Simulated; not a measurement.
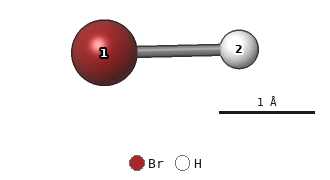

Figure 1. The structure as given in the input (ball-and-stick view, seen at an oblique angle; atoms are numbered from 1 in the order of the input).

## Single-point calculation, with input and output: HBr

HBr, computed with RKS PBE-QIDH (frozen core)/def2-TZVPP.

The geometry comes from this level: PBE0-D4/def2-TZVP.

The input
```yaml
crystal:
  periodic: [false, false, false]
  atoms:
    - {symbol: Br, position_ang: [-2.517480, 0.268880, 0.452942]}
    - {symbol: H, position_ang: [-2.003801, 1.401456, -0.233608]}
basis:
  gaussian: {orbitals: def2-TZVPP}
hamiltonian: {xc: {name: PBE-QIDH}}
```

Command:
```bash
dft run in.yaml --threads 8 --pin off --events-out ev --progress --plain --max-ram 19148MiB
```

Output
```
Functional definition: PBE-QIDH
  name "PBE-QIDH"
  cite "Brémond, Sancho-García, Pérez-Jiménez & Adamo, J. Chem. Phys. 141, 031101 (2014) doi:10.1063/1.4890314"
  cite "Perdew, Burke & Ernzerhof, Phys. Rev. Lett. 77, 3865 (1996) doi:10.1103/PhysRevLett.77.3865"
  parameter a = 3^(-1/3)
  parameter c = 1/3
  exchange = (1 - a)*pbe_x + a*exact_x
  correlation = (1 - c)*pbe_c + c*(mp2_os + mp2_ss)
399 factors; integrals over basis functions are off by at most 1.5e-3 eV
mean field evaluation 1: about -70043.0586 eV, gradient 7.4e0 eV
mean field evaluation 2: about -70043.0789 eV, gradient 7.6e0 eV
mean field evaluation 4: about -70043.3095 eV, gradient 9.1e-1 eV
mean field evaluation 8: about -70043.3110 eV, gradient 1.1e-2 eV
mean field evaluation 16: about -70043.3110 eV, gradient 9.1e-7 eV
mean field -70043.31095788 eV, -2574.0442006407 hartree, gradient 9.1e-7 eV, S^2 0.000000; 0 other end points of the search recorded, 0 dependent functions left out
9 core orbitals not correlated: weight in the atoms' cores, before any rotation towards them, 1.000 or more for the frozen orbitals, at most 0.000 for the correlated occupied ones
reference -70043.31096500 eV, -2574.0442009024 hartree; 9, 9 occupied and 44, 44 virtual orbitals, 399 factors
second order -8.68132286 eV of doubles, -0.00000000 eV of singles
Total energy: -70046.20473929 eV, -2574.1505451460 hartree
```

Results in brief

```json
{"quantity": "outcome", "value": "converged"}
{"quantity": "total energy", "value": "−70046.2047 eV"}
{"quantity": "mean-field energy", "value": "−70043.3110 eV"}
{"quantity": "SCF solution under orbital rotations", "value": "stable"}
{"quantity": "hardware", "value": "8 threads of Arm Neoverse V2, 23 GiB of memory available, shared host"}
{"quantity": "peak memory", "value": "0.46 GiB"}
```

Run time: the run behind this (2 atoms in its input) needed 0.25 s (wall time) on 8 threads of Arm Neoverse V2. The machine was shared, so the time is rough. The program was a development build.
